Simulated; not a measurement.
# ReCl3: one candidate structure, part 2 of 3

Aim: relax ReCl3 from this start, structure listed in a database for this formula (R-3m, No. 166), and see where it ends.

DFT PBE, scalar-relativistic, plane waves, PAW. The steps go on from the part before.

## (3) Full relaxation

File input.yaml:

```yaml
crystal:
  lattice:
    - [5.1459864351, 2.9710366536, 7.2073742321]
    - [-5.1459864351, 2.9710366536, 7.2073742321]
    - [0.0, -5.9420733071, 7.2073742321]
  atoms:
    - { symbol: Re, position: [0.35547831, 0.35547831, 0.11963573] }
    - { symbol: Re, position: [0.35547831, 0.11963573, 0.35547831] }
    - { symbol: Re, position: [0.11963573, 0.35547831, 0.35547831] }
    - { symbol: Re, position: [0.88036427, 0.64452169, 0.64452169] }
    - { symbol: Re, position: [0.64452169, 0.64452169, 0.88036427] }
    - { symbol: Re, position: [0.64452169, 0.88036427, 0.64452169] }
    - { symbol: Cl, position: [0.12213236, 0.12213236, 0.59105477] }
    - { symbol: Cl, position: [0.12213236, 0.59105477, 0.12213236] }
    - { symbol: Cl, position: [0.59105477, 0.12213236, 0.12213236] }
    - { symbol: Cl, position: [0.40894523, 0.87786764, 0.87786764] }
    - { symbol: Cl, position: [0.87786764, 0.87786764, 0.40894523] }
    - { symbol: Cl, position: [0.87786764, 0.40894523, 0.87786764] }
    - { symbol: Cl, position: [0.50917745, 0.82729238, 0.50917745] }
    - { symbol: Cl, position: [0.50917745, 0.50917745, 0.82729238] }
    - { symbol: Cl, position: [0.82729238, 0.50917745, 0.50917745] }
    - { symbol: Cl, position: [0.17270762, 0.49082255, 0.49082255] }
    - { symbol: Cl, position: [0.49082255, 0.17270762, 0.49082255] }
    - { symbol: Cl, position: [0.49082255, 0.49082255, 0.17270762] }
    - { symbol: Cl, position: [0.71960898, 0.03606131, 0.71960898] }
    - { symbol: Cl, position: [0.71960898, 0.71960898, 0.03606131] }
    - { symbol: Cl, position: [0.03606131, 0.71960898, 0.71960898] }
    - { symbol: Cl, position: [0.96393869, 0.28039102, 0.28039102] }
    - { symbol: Cl, position: [0.28039102, 0.96393869, 0.28039102] }
    - { symbol: Cl, position: [0.28039102, 0.28039102, 0.96393869] }
basis:
  ecutwfc: 420
kpoints:
  mp_grid: { grid: [6, 6, 6] }
hamiltonian:
  xc: pbe
scf:
  occupations: { method: gaussian, width: 0.02 }
output:
  forces: true
  stress: true
  eigenvalues: true
relax:
  adjacent_minimum: "off"
  f_tol: 0.01
  max_steps: 80
  cell: { stress_tol: 0.05 }
```

Command:

```console
dft run input.yaml --threads 4 --pin off --max-ram 10240MiB --backend cpu --events-out ev --progress --plain --runs-dir out
```

Output:

```text
Warning: RAYON_NUM_THREADS=4 ignored (pool sized by the plan → 4); use --threads N
Engine: dft, x86_64-unknown-linux-gnu
Pseudopotentials: kind: paw
Pseudopotential: Re, paw, valence charge 15, recommended cutoff 420 eV (normal), Re.paw
Pseudopotential: Cl, paw, valence charge 7, recommended cutoff 420 eV (normal), Cl.paw
Functional definition: PBE
  parameter kappa = 0.804
  parameter beta = 0.06672455060314922
  exchange = pbe_x(kappa = kappa, mu = beta*pi^2/3)
  correlation = pbe_c(beta = beta)
Crystal: 24 atoms, lattice volume = 661.158 Å³
Basis set: ecut = 420 eV, 12907 PW (Γ), exchange–correlation on 128×128×128 points (8 copies of the dense FFT grid, shifted against one another)
Bands: 132, of which v1, the nominal top of the filled ones, is band 108 counted from 1 (107 counted from 0)
Symmetry: 12 space group operations
Space group: R-3m (ITA 166), of the structure as read, at distance tolerance 8.7e-5 Å
k-points: 32 of 216
Non-local potential: Re, projectors of the file, l = 0: 3, l = 1: 2, l = 2: 2, l = 3: 1
Non-local potential: Cl, projectors of the file, l = 0: 2, l = 1: 2, l = 2: 2
PAW form: soft (Blöchl's): semilocal exchange-correlation on the pseudo side does not see the compensation charge
PAW one-centre angular grid: Re, 590 points (default); XC on 64 Gauss nodes
PAW one-centre angular grid: Cl, 110 points (default); XC on 64 Gauss nodes
Initial density: superposition of atomic densities (neutral atoms: chi_scale 0, normalization atom), corrected by the library's trained network
Initial wavefunctions: pseudopotential atomic-orbital guess
Functional: x = pbe(κ = 0.804, μ = 0.2195149727645171), c = pbe(β = 0.06672455060314922)
SCF iter   1: F=—  HF=-84656.003780 eV  |F-HF|=—  |Δ(HF+E_count)|=         —  Δρ=7.15e-3  dr2=3.35e-1  ethr=1.77e-3  ⟨swp⟩=6.1  Hψ=15271  notcnv=0  defer=265
preconditioner: auto → Resta (q_TF=auto, 2.264 Å⁻¹)  ε∞=5.2  [insulator: Δε(μ)=1.008 eV  Ē_g=9.122 eV  σ=0.020 eV  W_gap=1.00  n_scr=130 (ndim 8)  ℏωp=18.7 eV  f_vac=0.223  D(μ)=0.00/eV (n_scr^D=0)  ε∞_Penn≈5.2]
SCF iter   2: F=—  HF=-84655.956708 eV  |F-HF|=—  |Δ(HF+E_count)|=   4.71e-2  Δρ=3.68e-3  dr2=6.14e-2  ethr=1.55e-4  ⟨swp⟩=2.8  Hψ=7225  notcnv=0  defer=576
SCF iter   3: F=—  HF=-84655.951788 eV  |F-HF|=—  |Δ(HF+E_count)|=   4.92e-3  Δρ=1.43e-3  dr2=1.79e-2  ethr=2.84e-5  ⟨swp⟩=2.0  Hψ=5937  notcnv=0  defer=576
SCF iter   4: F=—  HF=-84655.950272 eV  |F-HF|=—  |Δ(HF+E_count)|=   1.52e-3  Δρ=3.42e-4  dr2=1.70e-3  ethr=8.29e-6  ⟨swp⟩=2.0  Hψ=5745  notcnv=0  defer=576
SCF iter   5: F=—  HF=-84655.950124 eV  |F-HF|=—  |Δ(HF+E_count)|=   1.48e-4  Δρ=1.27e-4  dr2=2.66e-4  ethr=7.88e-7  ⟨swp⟩=2.0  Hψ=5745  notcnv=0  defer=576
SCF iter   6: F=—  HF=-84655.950087 eV  |F-HF|=—  |Δ(HF+E_count)|=   3.73e-5  Δρ=4.04e-5  dr2=3.72e-5  ethr=1.23e-7  ⟨swp⟩=2.0  Hψ=5570  notcnv=0  defer=576
SCF iter   7: F=—  HF=-84655.951176 eV  |F-HF|=—  |Δ(HF+E_count)|=   1.09e-3  Δρ=1.91e-5  dr2=6.61e-6  ethr=1.72e-8  ⟨swp⟩=2.0  Hψ=6028  notcnv=0  defer=576
SCF iter   8: F=—  HF=-84655.951173 eV  |F-HF|=—  |Δ(HF+E_count)|=   3.53e-6  Δρ=6.37e-6  dr2=6.33e-7  ethr=3.06e-9  ⟨swp⟩=2.0  Hψ=5789  notcnv=0  defer=576
SCF iter   9: F=-84655.951172 eV  HF=-84655.951172 eV  |F-HF|=1.49e-7  |Δ(HF+E_count)|=   8.08e-7  Δρ=1.87e-6  dr2=5.92e-8  ethr=4.63e-11  ⟨swp⟩=14.6  Hψ=20048  notcnv=0
SCF 1 converged in 9 iterations: F = -84655.951172 eV  dr2 = 5.92e-8
relax step   1: F+E_penalty+E_count = -84655.95117159 eV  Δ(F+E_penalty+E_count) = +0.000e0 eV  max|allowed force component| = 2.405e-1 eV/Å  Δτ_max = 0.0000 Å  P = +0.971 GPa  Ω = 661.158 Å³  (9 SCF iters, dr2 threshold 1.00e-7 eV, accepted)
[... from here on, the SCF cycles and remarks between the steps are left out ...]
relax step   2: F+E_penalty+E_count = -84656.01525480 eV  Δ(F+E_penalty+E_count) = -6.408e-2 eV  max|allowed force component| = 3.339e-1 eV/Å  Δτ_max = 0.0953 Å  P = -0.226 GPa  Ω = 700.784 Å³  energy of the carried Pulay correction = -5.801e-3 eV  (8 SCF iters, dr2 threshold 2.40e-6 eV, accepted)
relax step   3: F+E_penalty+E_count = -84656.03664989 eV  Δ(F+E_penalty+E_count) = -2.140e-2 eV  max|allowed force component| = 9.750e-2 eV/Å  Δτ_max = 0.0592 Å  P = -0.061 GPa  Ω = 707.735 Å³  energy of the carried Pulay correction = -6.785e-3 eV  (7 SCF iters, dr2 threshold 2.40e-6 eV, accepted)
relax step   4: F+E_penalty+E_count = -84656.04743834 eV  Δ(F+E_penalty+E_count) = -1.079e-2 eV  max|allowed force component| = 2.747e-1 eV/Å  Δτ_max = 0.1361 Å  P = +0.044 GPa  Ω = 738.595 Å³  energy of the carried Pulay correction = -1.103e-2 eV  (8 SCF iters, dr2 threshold 5.94e-7 eV, accepted)
relax step   5: F+E_penalty+E_count = -84656.06141478 eV  Δ(F+E_penalty+E_count) = -1.398e-2 eV  max|allowed force component| = 8.590e-2 eV/Å  Δτ_max = 0.0135 Å  P = +0.051 GPa  Ω = 733.053 Å³  energy of the carried Pulay correction = -1.028e-2 eV  (6 SCF iters, dr2 threshold 2.40e-6 eV, accepted)
relax step   6: F+E_penalty+E_count = -84656.06232556 eV  Δ(F+E_penalty+E_count) = -9.108e-4 eV  max|allowed force component| = 8.785e-3 eV/Å  Δτ_max = 0.0189 Å  P = +0.015 GPa  Ω = 735.493 Å³  energy of the carried Pulay correction = -1.061e-2 eV  (7 SCF iters, dr2 threshold 4.61e-7 eV, accepted)
relax step   7: F+E_penalty+E_count = -84656.07951268 eV  Δ(F+E_penalty+E_count) = -1.719e-2 eV  max|allowed force component| = 7.256e-3 eV/Å  Δτ_max = 0.0000 Å  P = +0.038 GPa  Ω = 735.493 Å³  stress off target by 1.01e-1 GPa  SCF on the basis re-selected at this cell (its energy is not comparable with the rows above)  (7 SCF iters)
relax step   8: F+E_penalty+E_count = -84656.08080215 eV  Δ(F+E_penalty+E_count) = -1.289e-3 eV  max|allowed force component| = 2.023e-2 eV/Å  Δτ_max = 0.0188 Å  P = -0.001 GPa  Ω = 739.742 Å³  energy of the carried Pulay correction = -5.998e-4 eV  (8 SCF iters, dr2 threshold 2.57e-8 eV, accepted)
relax step   9: F+E_penalty+E_count = -84656.08154493 eV  Δ(F+E_penalty+E_count) = -7.428e-4 eV  max|allowed force component| = 3.976e-2 eV/Å  Δτ_max = 0.0659 Å  P = +0.112 GPa  Ω = 753.397 Å³  energy of the carried Pulay correction = -2.598e-3 eV  (9 SCF iters, dr2 threshold 2.56e-8 eV, accepted)
relax step  10: F+E_penalty+E_count = -84656.08185044 eV  Δ(F+E_penalty+E_count) = -3.055e-4 eV  max|allowed force component| = 1.229e-2 eV/Å  Δτ_max = 0.0113 Å  P = -0.031 GPa  Ω = 758.965 Å³  energy of the carried Pulay correction = -3.427e-3 eV  (7 SCF iters, dr2 threshold 9.88e-8 eV, accepted)
relax step  11: F+E_penalty+E_count = -84656.08179275 eV  Δ(F+E_penalty+E_count) = +5.769e-5 eV  max|allowed force component| = 3.512e-3 eV/Å  Δτ_max = 0.0095 Å  P = -0.004 GPa  Ω = 760.890 Å³  energy of the carried Pulay correction = -3.725e-3 eV  (8 SCF iters, dr2 threshold 9.44e-9 eV, accepted)
relax step  12: F+E_penalty+E_count = -84656.08118084 eV  Δ(F+E_penalty+E_count) = +6.119e-4 eV  max|allowed force component| = 5.876e-3 eV/Å  Δτ_max = 0.0205 Å  P = +0.010 GPa  Ω = 765.749 Å³  energy of the carried Pulay correction = -4.485e-3 eV  (10 SCF iters, accepted)
relax step  13: F+E_penalty+E_count = -84656.08571532 eV  Δ(F+E_penalty+E_count) = -4.534e-3 eV  max|allowed force component| = 5.751e-3 eV/Å  Δτ_max = 0.0000 Å  P = +0.008 GPa  Ω = 765.749 Å³  stress off target by 2.73e-2 GPa  SCF on the basis re-selected at this cell (its energy is not comparable with the rows above)  (6 SCF iters)
basis re-selected at this cell: Δ(F+E_penalty+E_count) = -4.534e-3 eV, ΔP = -0.002 GPa vs the last step (what re-selecting the basis moved, of the pressure what is left beyond the Pulay correction that the steps carried, after the strain that the cell walked since its last selection, with what the two solves' SCF thresholds leave and, on support functions, any second-order correction that the steps lacked; it is no measure of the basis error at this ecutwfc). This SCF's stress stands 2.73e-2 GPa from its target on what of the cell is left free (relax.cell.stress_tol is 5.00e-2 GPa) and its largest allowed force component is 5.75e-3 eV/Å (relax.f_tol is 1.00e-2 eV/Å): within both
SCF converged after 6 iterations
Free energy (F): -84656.085715 eV
Harris-Foulkes:  -84656.085715 eV  (|F-HF|=0.00e0)
Internal energy: -84656.085715 eV  (E = F + TS)
E sigma→0 (E₀):  -84656.085715 eV
Fermi energy:    2.942102 eV
--- Per-component energies (eV) ---
  E_band       = -2936.233667
  E_kinetic    = 6120.758969
  E_local      = -29186.939628  (includes V_loc(G=0)·N_el)
  E_nonlocal   = 813.019057
  E_hartree    = 12057.179383
  E_xc         = -4333.684962
  E_vxc        = -3996.791113  (∫ρ·V_xc dr)
  E_paw        = -63819.519345  (= ΣΔE_a)
  E_vpaw       = -800.639774  (= ΣTr[D̂ρ^β])
  E_aug_tail   = 0.001185  (compensation charges beyond the density's cutoff)
  E_ewald      = -6306.900374
  E_smearing   = -0.000000  (= −TS)
  E_closure    = -0.000000  (closes the sum)
  Σ components = -84656.085715   (vs F -84656.085715, Δ=0.00e0)
--- Forces (eV/Å), atoms counted from 1 ---
  atom   1  Re     0.00000000    -0.00305796     0.00258828
  atom   2  Re    -0.00264827     0.00152898     0.00258828
  atom   3  Re     0.00264827     0.00152898     0.00258828
  atom   4  Re    -0.00264827    -0.00152898    -0.00258828
  atom   5  Re     0.00000000     0.00305796    -0.00258828
  atom   6  Re     0.00264827    -0.00152898    -0.00258828
  atom   7  Cl    -0.00000000    -0.00028071     0.00001953
  atom   8  Cl    -0.00024311     0.00014036     0.00001953
  atom   9  Cl     0.00024311     0.00014036     0.00001953
  atom  10  Cl    -0.00024311    -0.00014036    -0.00001953
  atom  11  Cl     0.00000000     0.00028071    -0.00001953
  atom  12  Cl     0.00024311    -0.00014036    -0.00001953
  atom  13  Cl    -0.00029272     0.00016900    -0.00276075
  atom  14  Cl    -0.00000000    -0.00033800    -0.00276075
  atom  15  Cl     0.00029272     0.00016900    -0.00276075
  atom  16  Cl    -0.00029272    -0.00016900     0.00276075
  atom  17  Cl     0.00029272    -0.00016900     0.00276075
  atom  18  Cl     0.00000000     0.00033800     0.00276075
  atom  19  Cl    -0.00102309     0.00059068     0.00575061
  atom  20  Cl    -0.00000000    -0.00118136     0.00575061
  atom  21  Cl     0.00102309     0.00059068     0.00575061
  atom  22  Cl    -0.00102309    -0.00059068    -0.00575061
  atom  23  Cl     0.00102309    -0.00059068    -0.00575061
  atom  24  Cl     0.00000000     0.00118136    -0.00575061
  max |Σ_I F_I| component: 1.73e-18 eV/Å
--- Stress (GPa, compression-positive) ---
       -0.001973       0.000000      -0.000000
        0.000000      -0.001973       0.000000
       -0.000000       0.000000       0.027257
  P = ⅓ Tr σ = 0.0078 GPa (0.078 kbar)
--- Band table (eV; the first three rows and the last of 32) ---
  k-point 0: bands = ["-78.0347", "-78.0347", "-77.9090", "-77.9090", "-77.9089", "-77.9089", "-40.5449", "-40.5419", "-40.1586", "-40.1586", "-40.1583", "-40.1583", "-39.9941", "-39.9923", "-39.8351", "-39.8351", "-39.8332", "-39.8332", "-39.5411", "-39.5407", "-39.3327", "-39.3327", "-39.3298", "-39.3298", "-13.5615", "-13.2910", "-13.0393", "-13.0393", "-12.9187", "-12.9187", "-12.8785", "-12.7002", "-12.7002", "-12.6425", "-12.3494", "-12.3494", "-12.3048", "-12.2540", "-12.0324", "-12.0324", "-11.9312", "-11.9312", "-3.9024", "-3.6066", "-3.4824", "-3.3149", "-3.2639", "-3.2639", "-3.0647", "-3.0647", "-3.0623", "-2.6150", "-2.6150", "-2.4731", "-2.4731", "-2.3680", "-2.3680", "-2.2787", "-2.2787", "-2.2326", "-2.1812", "-2.0241", "-1.9276", "-1.9276", "-1.9018", "-1.5299", "-1.5299", "-1.5288", "-1.5288", "-1.3459", "-1.3195", "-1.0132", "-0.9707", "-0.9707", "-0.9509", "-0.6381", "-0.6381", "-0.3914", "-0.3914", "-0.2191", "-0.2191", "-0.1301", "-0.1277", "-0.1043", "-0.0585", "-0.0585", "-0.0166", "0.1827", "0.2142", "0.2142", "0.2710", "0.2710", "0.6854", "0.6972", "0.6972", "0.7729", "0.8326", "0.8326", "0.9659", "0.9659", "1.0450", "1.0839", "1.0839", "1.1958", "2.2402", "2.2402", "2.3466", "2.3466", "3.5074", "3.5585", "4.1308", "4.1308", "4.3475", "4.3475", "4.8970", "4.8970", "5.0832", "5.0832", "5.1673", "5.3756", "5.3946", "5.3946", "5.4101", "5.4285", "6.1427", "6.1427", "6.4047", "6.5387", "8.3185", "9.0297", "9.0297", "9.2277"]
[... 3 lines left out ...]
--- Relaxed structure (11 steps of the walk, 11 accepted, 2 SCFs on fresh bases) ---
  F+E_penalty+E_count = -84656.08571532 eV   max|allowed force component| = 5.751e-3 eV/Å   (the final SCF, on the basis selected at the relaxed cell)
  cell:  # Å, volume = 765.7495 Å³
    - [5.170488393391199, 2.9851828657853647, 8.268618460946893]
    - [-5.170488393391199, 2.9851828657853647, 8.268618460946893]
    - [-4.749888322761522e-33, -5.970365731513367, 8.268618460967604]
  atoms:
    - { symbol: Re, position: [0.3621005135032298, 0.3621005135032298, 0.12625031535284964] }
    - { symbol: Re, position: [0.3621005135032297, 0.1262503153528496, 0.3621005135032297] }
    - { symbol: Re, position: [0.1262503153528496, 0.3621005135032297, 0.3621005135032297] }
    - { symbol: Re, position: [0.8737496846471503, 0.6378994864967702, 0.6378994864967702] }
    - { symbol: Re, position: [0.6378994864967702, 0.6378994864967702, 0.8737496846471504] }
    - { symbol: Re, position: [0.6378994864967702, 0.8737496846471503, 0.6378994864967702] }
    - { symbol: Cl, position: [0.12848728094246442, 0.12848728094246442, 0.5960904917822802] }
    - { symbol: Cl, position: [0.1284872809424644, 0.5960904917822802, 0.12848728094246442] }
    - { symbol: Cl, position: [0.5960904917822802, 0.1284872809424644, 0.12848728094246442] }
    - { symbol: Cl, position: [0.40390950821771965, 0.8715127190575354, 0.8715127190575355] }
    - { symbol: Cl, position: [0.8715127190575356, 0.8715127190575356, 0.4039095082177198] }
    - { symbol: Cl, position: [0.8715127190575354, 0.40390950821771965, 0.8715127190575355] }
    - { symbol: Cl, position: [0.5159985354989307, 0.8341954228811591, 0.5159985354989308] }
    - { symbol: Cl, position: [0.5159985354989307, 0.5159985354989307, 0.8341954228811592] }
    - { symbol: Cl, position: [0.8341954228811591, 0.5159985354989307, 0.5159985354989308] }
    - { symbol: Cl, position: [0.16580457711884097, 0.4840014645010694, 0.48400146450106946] }
    - { symbol: Cl, position: [0.4840014645010694, 0.16580457711884097, 0.48400146450106946] }
    - { symbol: Cl, position: [0.4840014645010694, 0.4840014645010694, 0.16580457711884097] }
    - { symbol: Cl, position: [0.7002124414532961, 0.016213126390855814, 0.7002124414532961] }
    - { symbol: Cl, position: [0.700212441453296, 0.700212441453296, 0.016213126390855537] }
    - { symbol: Cl, position: [0.016213126390855814, 0.7002124414532961, 0.7002124414532961] }
    - { symbol: Cl, position: [0.9837868736091442, 0.29978755854670386, 0.2997875585467039] }
    - { symbol: Cl, position: [0.29978755854670386, 0.9837868736091442, 0.2997875585467039] }
    - { symbol: Cl, position: [0.2997875585467039, 0.2997875585467039, 0.9837868736091444] }
```

Run time: 6.2 min. Hardware: 4 threads of Intel Xeon 6975P-C (Granite Rapids), shared host; peak memory 3.6 GiB.

Relaxation path:

| step | energy from step 1 (eV/cell) | largest force component (eV/Å) | pressure (GPa) | volume (Å³) |
| --- | --- | --- | --- | --- |
| 1 | 0.0000 | 0.2405 | 0.97 | 661.16 |
| 2 | -0.0641 | 0.3339 | -0.23 | 700.78 |
| 3 | -0.0855 | 0.0975 | -0.06 | 707.74 |
| 4 | -0.0963 | 0.2747 | 0.04 | 738.59 |
| 5 | -0.1102 | 0.0859 | 0.05 | 733.05 |
| 6 | -0.1112 | 0.0088 | 0.01 | 735.49 |
| 7 | -0.1283 | 0.0073 | 0.04 | 735.49 |
| 8 | -0.1296 | 0.0202 | 0.00 | 739.74 |
| 9 | -0.1304 | 0.0398 | 0.11 | 753.40 |
| 10 | -0.1307 | 0.0123 | -0.03 | 758.96 |
| 11 | -0.1306 | 0.0035 | 0.00 | 760.89 |
| 12 | -0.1300 | 0.0059 | 0.01 | 765.75 |
| 13 | -0.1345 | 0.0058 | 0.01 | 765.75 |

Step 1 is the start. Steps 7, 13 each repeat the geometry before them on a plane-wave basis chosen anew, so the energy can jump there without any move.

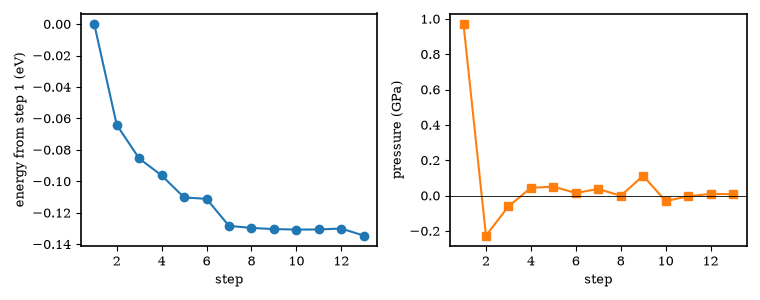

Energy and pressure along the relaxation.

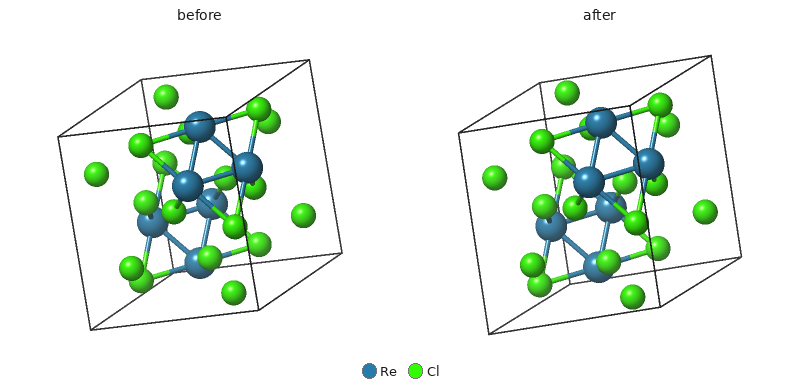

The structure before (left) and after (right) the relaxation, drawn at the same scale.

|  | before | after | change |
| --- | --- | --- | --- |
| a (Å) | 9.341 | 10.199 | +9.2 % |
| b (Å) | 9.341 | 10.199 | +9.2 % |
| c (Å) | 9.341 | 10.199 | +9.2 % |
| α (°) | 66.86 | 60.92 | -8.9 % |
| β (°) | 66.86 | 60.92 | -8.9 % |
| γ (°) | 66.86 | 60.92 | -8.9 % |
| volume (Å³/atom) | 27.55 | 31.91 | +15.8 % |
| shortest distance (Å) | 2.256 | 2.260 | +0.2 % |
| space group (0.01 Å) | R-3m | R-3m | same |

The end holds layers, chains or molecules that no bond joins, and this functional has no dispersion term, so the space between them comes out too large.

The run keeps the 12 symmetry operations of the start, so it could not have lowered the symmetry.

(Continued in part 3 of 3.)
